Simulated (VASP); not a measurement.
# ZrMnP: which moments are parallel?

ZrMnP in the orthorhombic space group Pnma. Collinear spins, PBE in VASP. Red arrows stand for moments up, blue ones for moments down; the arrows' direction in space is only a way to draw them. Other atoms are drawn small. Thin lines mark a cell that repeats in the calculation.

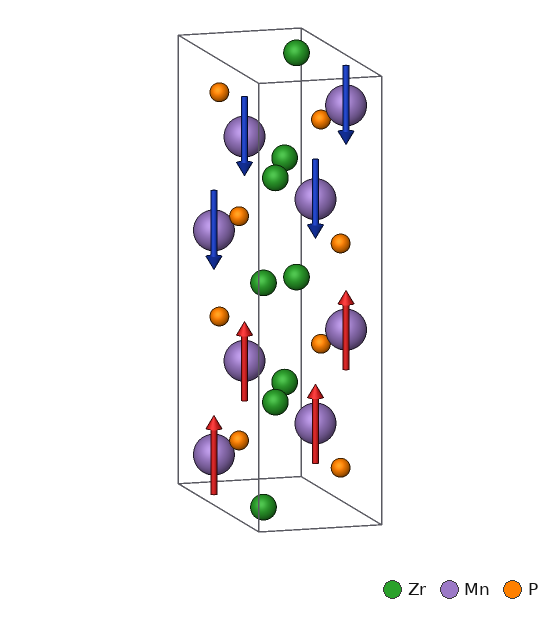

The Mn atoms carry 2.03 to 2.08 μB each, as VASP attributes them to the atoms. Weaker moments, up to 0.12 μB on Zr, have no arrow. Counted once each, as many moments point up as down, so the order is antiferromagnetic. One run doesn't tell whether another order has a lower energy.

Cost of the run (VASP, SCF, PBE, spin-polarised, ZrMnP, 24 atoms, k-mesh 3×10×6, cutoff 350 eV): 19 min of wall time on 4 MPI ranks of Intel Xeon Platinum 8259CL at 2.50GHz (Skylake/Cascade Lake), shared host.
